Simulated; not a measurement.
# RbFeS₂: which moments are parallel?

RbFeS₂ (space group Immm, No. 71). Collinear spins, r²SCAN+U. Red arrows stand for moments up, blue ones for moments down; the arrows' direction in space is only a way to draw them. Other atoms are drawn small. Thin lines mark a cell that repeats in the calculation.

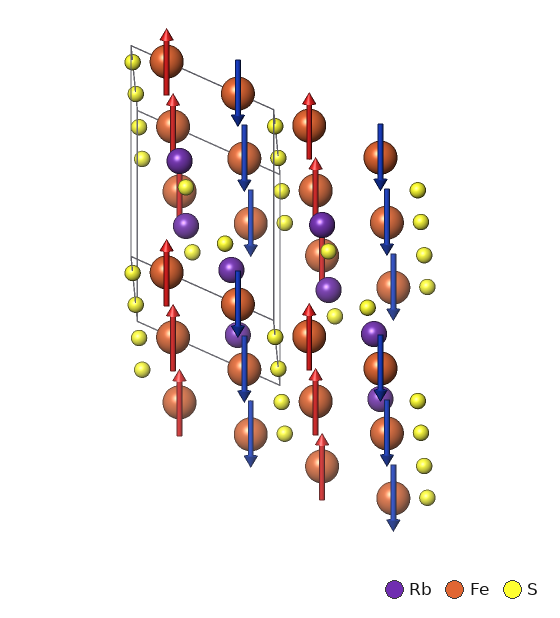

The Fe atoms carry 3.30 μB each, as the program attributes them to the atoms. Counted once each, as many moments point up as down, so the order is antiferromagnetic; the picture shows some atoms more than once. Seen from any one Fe atom, both Fe at 2.67 Å are antiparallel; both Fe at 5.35 Å are parallel; all four Fe at 6.70 Å are antiparallel. One run doesn't tell whether another order has a lower energy.

The run (SCF, r2SCAN+U, spin-polarised, RbFeS2, 8 atoms, k-mesh 6×6×6, cutoff 500 eV) took 65 s on 4 threads of Arm Neoverse V2, shared host.
